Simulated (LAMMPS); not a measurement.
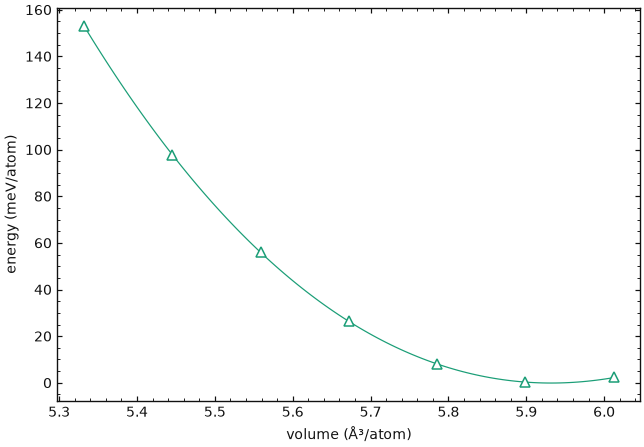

Plotted: energy against volume.

Computed with LAMMPS 22 Jul 2025 update 4: interatomic potential or force field; energies at scaled volumes of the given cell, shape and fractions fixed unless a setting frees them, counted from the fit's minimum, third-order Birch-Murnaghan fit.

### For which of these solids was it computed?
A. C, P6_3/mmc (No. 194)
B. Te, C2/m (No. 12)
C. NbAl₃, I4/mmm (No. 139)

A, C: energy from 0 meV/atom to 153 meV/atom, V0 5.932 Å³/atom, B0 700 GPa. The others give: Te, energy from 0.40 meV/atom to 73.98 meV/atom, V0 34.27 Å³/atom, B0 52.9 GPa; NbAl₃, energy from 0.10 meV/atom to 24.65 meV/atom, V0 15.84 Å³/atom, B0 109 GPa.

For C, limits of the calculation: UFF without charges types by coordination; the method fails on this cell; shape and atomic fractions are frozen while scaling, which makes layered, chain and framework solids too stiff.

For NbAl₃, limits of the calculation: cross terms by mixing rule; shape and atomic fractions are frozen while scaling, which makes layered, chain and framework solids too stiff.

For Te, limits of the calculation: shape and atomic fractions are frozen while scaling, which makes layered, chain and framework solids too stiff.

Run times: 3 timed runs behind this took 0.09 to 0.63 s of wall time each, on one thread of Arm Neoverse N1 or Arm Neoverse V1. Launch command: `lmp -in in.lammps -log none -nocite`. The hosts were shared with other jobs, which can slow a run.
